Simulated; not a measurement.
Run report: C₃NiO₃, molecular dynamics (part 1 of 2)

- system: C₃NiO₃
- method: RKS BLYP-d3bjatm/6-31G*

The geometry comes from this level: PBE0-D4/def2-TZVP. Figures and captions count atoms from 1; the log counts them from 0 in places.

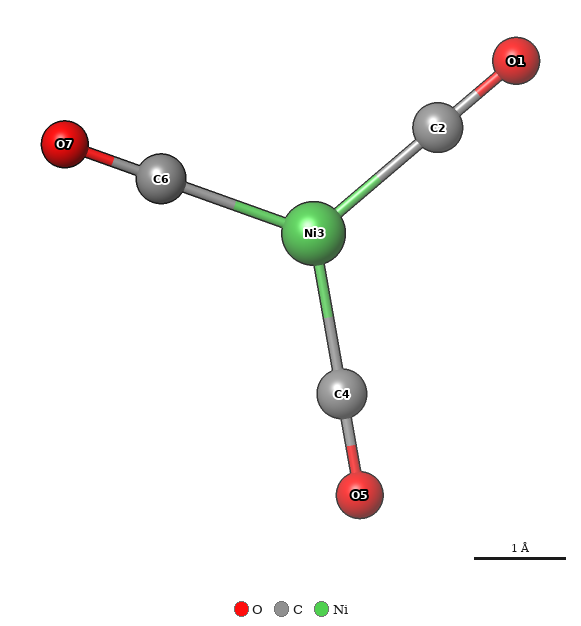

**Figure 1.** The structure as given in the input (ball-and-stick view, seen on its broad side; atoms are numbered from 1 in the order of the input). Sticks mark near contacts.

Input file:
```yaml
crystal:
  periodic: [false, false, false]
  atoms:
    - {symbol: O, position_ang: [0.798988, -2.562156, 1.179784]}
    - {symbol: C, position_ang: [0.489725, -1.570743, 0.723733]}
    - {symbol: Ni, position_ang: [-0.000161, 0.000101, 0.000401]}
    - {symbol: C, position_ang: [-1.312299, 0.053823, -1.226822]}
    - {symbol: O, position_ang: [-2.140176, 0.087633, -2.001421]}
    - {symbol: C, position_ang: [0.822436, 1.517027, 0.503488]}
    - {symbol: O, position_ang: [1.341467, 2.474326, 0.820837]}
basis:
  gaussian: {orbitals: "6-31G*"}
hamiltonian: {xc: {name: BLYP}, dispersion: d3bjatm}
md: {timestep: 0.5 fs, n_steps: 30, ensemble: nvt_langevin, temperature: 500, initial_velocities: maxwell_boltzmann, friction: 0.01, seed: 574}
```

Launched with:
```bash
dft run in.yaml --threads 4 --pin off --events-out ev --progress --plain --max-ram 11315MiB
```

Output:
```
Functional definition: BLYP
  name "BLYP"
  cite "Becke, Phys. Rev. A 38, 3098 (1988) doi:10.1103/PhysRevA.38.3098"
  cite "Lee, Yang & Parr, Phys. Rev. B 37, 785 (1988) doi:10.1103/PhysRevB.37.785"
  parameter beta = 0.0042
  parameter a = 0.04918
  parameter b = 0.132
  parameter c = 0.2533
  parameter d = 0.349
  exchange = b88_x(beta = beta)
  correlation = lyp_c(a = a, b = b, c = c, d = d)
1245 factors; their error is unknown
mean field evaluation 1: about -50287.2861 eV, gradient 5.5e1 eV
mean field evaluation 2: about -50261.8672 eV, gradient 1.6e2 eV
mean field evaluation 4: about -50286.9769 eV, gradient 6.9e1 eV
mean field evaluation 8: about -50292.7466 eV, gradient 3.1e-5 eV
mean field -50292.74662126 eV, -1848.2243486834 hartree, gradient 2.5e-5 eV, S^2 0.000000; 0 other end points of the search recorded, 0 dependent functions left out
the calculation of the forces begins
reference -50292.74696102 eV, -1848.2243611692 hartree; 35, 35 occupied and 91, 91 virtual orbitals, 1245 factors
md step     0: t =     0.00 fs  T =   428.6 K  F+E_penalty+E_count = -50293.11741998 eV  E_kin = 0.387780 eV  (42 SCF iters)
these checks for a lower state are left out or cut short: starts, cluster_reference, orbital_swaps, neighbouring_geometries, increment
1245 factors; their error is unknown
mean field evaluation 16: about -50292.7437 eV, gradient 3.7e-4 eV
mean field -50292.74369942 eV, -1848.2242413076 hartree, gradient 1.2e-5 eV, S^2 0.000000; 0 other end points of the search recorded, 0 dependent functions left out
the calculation of the forces begins
reference -50292.74403916 eV, -1848.2242537929 hartree; 35, 35 occupied and 91, 91 virtual orbitals, 1245 factors
md step     1: t =     0.50 fs  T =   373.0 K  F+E_penalty+E_count = -50293.11461933 eV  E_kin = 0.337509 eV  (34 SCF iters)
[... from here on the SCF iterations and repeated set-up lines of each step are left out, up to the last step ...]
md step     2: t =     1.00 fs  T =   376.2 K  F+E_penalty+E_count = -50293.12050114 eV  E_kin = 0.340397 eV  (35 SCF iters)
md step     3: t =     1.50 fs  T =   398.4 K  F+E_penalty+E_count = -50293.13548067 eV  E_kin = 0.360478 eV  (36 SCF iters)
md step     4: t =     2.00 fs  T =   433.9 K  F+E_penalty+E_count = -50293.15720821 eV  E_kin = 0.392609 eV  (36 SCF iters)
md step     5: t =     2.50 fs  T =   439.9 K  F+E_penalty+E_count = -50293.17849790 eV  E_kin = 0.398022 eV  (36 SCF iters)
md step     6: t =     3.00 fs  T =   492.9 K  F+E_penalty+E_count = -50293.19608769 eV  E_kin = 0.445992 eV  (35 SCF iters)
md step     7: t =     3.50 fs  T =   497.0 K  F+E_penalty+E_count = -50293.20868588 eV  E_kin = 0.449683 eV  (35 SCF iters)
md step     8: t =     4.00 fs  T =   505.8 K  F+E_penalty+E_count = -50293.21210542 eV  E_kin = 0.457678 eV  (36 SCF iters)
md step     9: t =     4.50 fs  T =   520.9 K  F+E_penalty+E_count = -50293.20498294 eV  E_kin = 0.471276 eV  (36 SCF iters)
md step    10: t =     5.00 fs  T =   546.0 K  F+E_penalty+E_count = -50293.18909404 eV  E_kin = 0.494025 eV  (36 SCF iters)
md step    11: t =     5.50 fs  T =   534.8 K  F+E_penalty+E_count = -50293.16633962 eV  E_kin = 0.483942 eV  (37 SCF iters)
md step    12: t =     6.00 fs  T =   460.2 K  F+E_penalty+E_count = -50293.13748984 eV  E_kin = 0.416377 eV  (36 SCF iters)
md step    13: t =     6.50 fs  T =   398.7 K  F+E_penalty+E_count = -50293.10468679 eV  E_kin = 0.360777 eV  (36 SCF iters)
md step    14: t =     7.00 fs  T =   347.9 K  F+E_penalty+E_count = -50293.07201756 eV  E_kin = 0.314753 eV  (34 SCF iters)
md step    15: t =     7.50 fs  T =   324.0 K  F+E_penalty+E_count = -50293.04283855 eV  E_kin = 0.293178 eV  (36 SCF iters)
md step    16: t =     8.00 fs  T =   256.7 K  F+E_penalty+E_count = -50293.02212303 eV  E_kin = 0.232303 eV  (36 SCF iters)
md step    17: t =     8.50 fs  T =   243.5 K  F+E_penalty+E_count = -50293.01198525 eV  E_kin = 0.220362 eV  (35 SCF iters)
md step    18: t =     9.00 fs  T =   235.9 K  F+E_penalty+E_count = -50293.01012864 eV  E_kin = 0.213469 eV  (34 SCF iters)
md step    19: t =     9.50 fs  T =   215.0 K  F+E_penalty+E_count = -50293.01687306 eV  E_kin = 0.194549 eV  (35 SCF iters)
md step    20: t =    10.00 fs  T =   256.5 K  F+E_penalty+E_count = -50293.03326847 eV  E_kin = 0.232048 eV  (35 SCF iters)
md step    21: t =    10.50 fs  T =   267.4 K  F+E_penalty+E_count = -50293.05538571 eV  E_kin = 0.241968 eV  (35 SCF iters)
md step    22: t =    11.00 fs  T =   276.4 K  F+E_penalty+E_count = -50293.07841584 eV  E_kin = 0.250111 eV  (35 SCF iters)
md step    23: t =    11.50 fs  T =   318.5 K  F+E_penalty+E_count = -50293.09933993 eV  E_kin = 0.288206 eV  (35 SCF iters)
md step    24: t =    12.00 fs  T =   365.4 K  F+E_penalty+E_count = -50293.11360841 eV  E_kin = 0.330630 eV  (35 SCF iters)
md step    25: t =    12.50 fs  T =   400.1 K  F+E_penalty+E_count = -50293.11674615 eV  E_kin = 0.362056 eV  (35 SCF iters)
md step    26: t =    13.00 fs  T =   374.1 K  F+E_penalty+E_count = -50293.10671665 eV  E_kin = 0.338481 eV  (35 SCF iters)
md step    27: t =    13.50 fs  T =   376.0 K  F+E_penalty+E_count = -50293.08527928 eV  E_kin = 0.340223 eV  (36 SCF iters)
md step    28: t =    14.00 fs  T =   343.0 K  F+E_penalty+E_count = -50293.05476297 eV  E_kin = 0.310390 eV  (36 SCF iters)
md step    29: t =    14.50 fs  T =   323.0 K  F+E_penalty+E_count = -50293.02028542 eV  E_kin = 0.292242 eV  (35 SCF iters)
these checks for a lower state are left out or cut short: starts, cluster_reference, orbital_swaps, neighbouring_geometries, increment
1245 factors; their error is unknown
mean field -50292.61570396 eV, -1848.2195375611 hartree, gradient 2.6e-5 eV, S^2 0.000000; 0 other end points of the search recorded, 0 dependent functions left out
the calculation of the forces begins
reference -50292.61604516 eV, -1848.2195501002 hartree; 35, 35 occupied and 91, 91 virtual orbitals, 1245 factors
1245 factors; their error is unknown
mean field evaluation 256: about -50292.7146 eV, gradient 1.6e-1 eV
mean field -50292.61570396 eV, -1848.2195375611 hartree, gradient 2.6e-5 eV, S^2 0.000000; 1 other end points of the search recorded, 0 dependent functions left out
the calculation of the forces begins
reference -50292.61604516 eV, -1848.2195501002 hartree; 35, 35 occupied and 91, 91 virtual orbitals, 1245 factors
md step    30: t =    15.00 fs  T =   283.1 K  F+E_penalty+E_count = -50292.98969980 eV  E_kin = 0.256169 eV  (35 SCF iters)
```

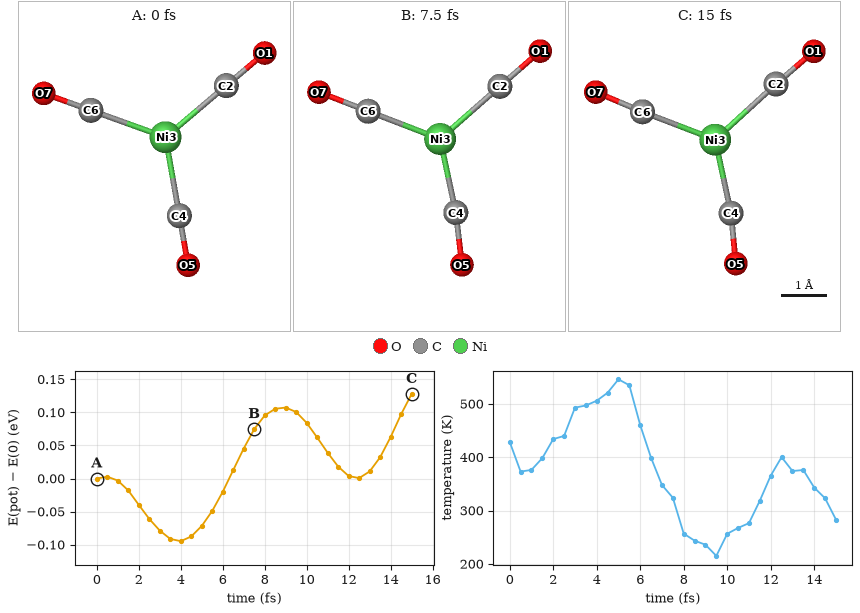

**Figure 2.** Frames of the molecular dynamics (ball-and-stick, seen on its broad side) above the curves, on which the letters mark them. The trajectory kept here has 31 frames over 15 fs. The temperature starts at 429 K, ranges from 215 to 546 K and averages 304 K over the second half. The potential energy ends 0.128 eV above its first value. After an unweighted best fit of the last frame on the first, the root-mean-square displacement is 0.08 Å.

```
Total energy: -50292.99004100 eV, -1848.2332941939 hartree
Atom 0 at     0.827575    -2.553179     1.196855 Å, force     0.877266    -3.441460     1.782771 eV/Å
Atom 1 at     0.579918    -1.588803     0.668524 Å, force    -1.168650     4.264187    -2.030896 eV/Å
Atom 2 at    -0.020862     0.028342    -0.038361 Å, force     1.537086    -1.142118     1.479404 eV/Å
Atom 3 at    -1.220569     0.013944    -1.247331 Å, force     1.217058     0.105708     0.941877 eV/Å
Atom 4 at    -2.093070     0.166403    -1.964116 Å, force    -2.430718     0.202456    -2.083925 eV/Å
Atom 5 at     0.751051     1.512930     0.567208 Å, force    -1.595276    -2.274274    -0.714405 eV/Å
Atom 6 at     1.415139     2.406941     0.809910 Å, force     1.563233     2.285501     0.625174 eV/Å
Dipole moment:     0.060597    -0.100522     0.078282 e Å
```

Trajectory as extended XYZ (Å, eV, eV/Å), 28 of the 31 frames kept, from step=0 to step=30:
```
7
Properties=species:S:1:pos:R:3:forces:R:3 step=0 time_fs=0.0 energy=-50293.11742 temperature=428.6
O     0.7990   -2.5622    1.1798    0.9310  -2.9842   1.3728
C     0.4897   -1.5707    0.7237   -1.0183   3.2648  -1.5020
Ni   -0.0002    0.0001    0.0004    0.0000   0.0001  -0.0001
C    -1.3123    0.0538   -1.2268    2.7264  -0.1114   2.5508
O    -2.1402    0.0876   -2.0014   -2.4921   0.1018  -2.3318
C     0.8224    1.5170    0.5035   -1.7094  -3.1528  -1.0451
O     1.3415    2.4743    0.8208    1.5625   2.8816   0.9552
7
Properties=species:S:1:pos:R:3:forces:R:3 step=1 time_fs=0.5 energy=-50293.11462 temperature=373.0
O     0.8004   -2.5637    1.1816    0.7830  -2.5210   1.1650
C     0.4915   -1.5693    0.7211   -0.8748   2.8176  -1.2987
Ni   -0.0019    0.0016   -0.0009    0.0420  -0.0489   0.0462
C    -1.3111    0.0508   -1.2282    2.9922  -0.1063   2.7912
O    -2.1375    0.0896   -1.9995   -2.7940   0.1176  -2.6074
C     0.8195    1.5171    0.5073   -1.8174  -3.2897  -1.0988
O     1.3444    2.4705    0.8215    1.6691   3.0306   1.0024
7
Properties=species:S:1:pos:R:3:forces:R:3 step=2 time_fs=1.0 energy=-50293.12050 temperature=376.2
O     0.8020   -2.5653    1.1834    0.6090  -1.9685   0.9128
C     0.4931   -1.5671    0.7181   -0.7021   2.2688  -1.0456
Ni   -0.0036    0.0032   -0.0022    0.0824  -0.0943   0.0892
C    -1.3095    0.0481   -1.2293    3.1778  -0.1013   2.9562
O    -2.1350    0.0914   -1.9978   -3.0229   0.1324  -2.8137
C     0.8165    1.5166    0.5105   -1.8159  -3.2276  -1.0865
O     1.3477    2.4676    0.8223    1.6716   2.9905   0.9876
7
Properties=species:S:1:pos:R:3:forces:R:3 step=3 time_fs=1.5 energy=-50293.13548 temperature=398.4
O     0.8035   -2.5671    1.1853    0.4218  -1.3687   0.6353
C     0.4949   -1.5645    0.7148   -0.5138   1.6631  -0.7625
Ni   -0.0053    0.0049   -0.0035    0.1252  -0.1455   0.1326
C    -1.3072    0.0452   -1.2297    3.2149  -0.0907   2.9833
O    -2.1330    0.0931   -1.9963   -3.1157   0.1417  -2.8932
C     0.8131    1.5153    0.5132   -1.7083  -2.9793  -1.0127
O     1.3511    2.4654    0.8232    1.5759   2.7794   0.9172
7
Properties=species:S:1:pos:R:3:forces:R:3 step=4 time_fs=2.0 energy=-50293.15721 temperature=433.9
O     0.8049   -2.5691    1.1874    0.2329  -0.7588   0.3491
C     0.4971   -1.5618    0.7111   -0.3214   1.0409  -0.4669
Ni   -0.0070    0.0067   -0.0046    0.1746  -0.2034   0.1824
C    -1.3041    0.0422   -1.2288    3.0752  -0.0713   2.8475
O    -2.1311    0.0950   -1.9949   -3.0477   0.1428  -2.8247
C     0.8094    1.5133    0.5156   -1.5110  -2.5814  -0.8889
O     1.3548    2.4636    0.8240    1.3974   2.4313   0.8016
7
Properties=species:S:1:pos:R:3:forces:R:3 step=6 time_fs=3.0 energy=-50293.19609 temperature=492.9
O     0.8089   -2.5730    1.1916   -0.1465   0.4805  -0.2476
C     0.5013   -1.5559    0.7029    0.0755  -0.2442   0.1596
Ni   -0.0097    0.0098   -0.0071    0.2839  -0.3175   0.2962
C    -1.2964    0.0364   -1.2254    2.5073  -0.0099   2.3098
O    -2.1274    0.0995   -1.9926   -2.6554   0.1237  -2.4540
C     0.8015    1.5081    0.5201   -0.9591  -1.5495  -0.5671
O     1.3626    2.4613    0.8250    0.8943   1.5168   0.5031
7
Properties=species:S:1:pos:R:3:forces:R:3 step=7 time_fs=3.5 energy=-50293.20869 temperature=497.0
O     0.8114   -2.5748    1.1937   -0.3185   1.0432  -0.5265
C     0.5033   -1.5533    0.6988    0.2588  -0.8309   0.4553
Ni   -0.0110    0.0114   -0.0086    0.3484  -0.3840   0.3649
C    -1.2919    0.0330   -1.2230    2.0586   0.0386   1.8875
O    -2.1263    0.1020   -1.9916   -2.3106   0.0989  -2.1311
C     0.7973    1.5049    0.5222   -0.6257  -0.9529  -0.3839
O     1.3665    2.4607    0.8254    0.5889   0.9871   0.3338
7
Properties=species:S:1:pos:R:3:forces:R:3 step=8 time_fs=4.0 energy=-50293.21210 temperature=505.8
O     0.8139   -2.5765    1.1959   -0.4763   1.5622  -0.7884
C     0.5054   -1.5508    0.6948    0.4275  -1.3739   0.7333
Ni   -0.0123    0.0129   -0.0103    0.4213  -0.4554   0.4420
C    -1.2869    0.0296   -1.2204    1.5558   0.0955   1.4163
O    -2.1255    0.1046   -1.9906   -1.9212   0.0655  -1.7683
C     0.7932    1.5014    0.5243   -0.2840  -0.3518  -0.2029
O     1.3701    2.4602    0.8258    0.2768   0.4580   0.1680
```

Time and hardware: the run behind this (7 atoms in its input) took 53 s of wall time on 4 threads of Arm Neoverse V1. The host was shared, and the program was a development build.
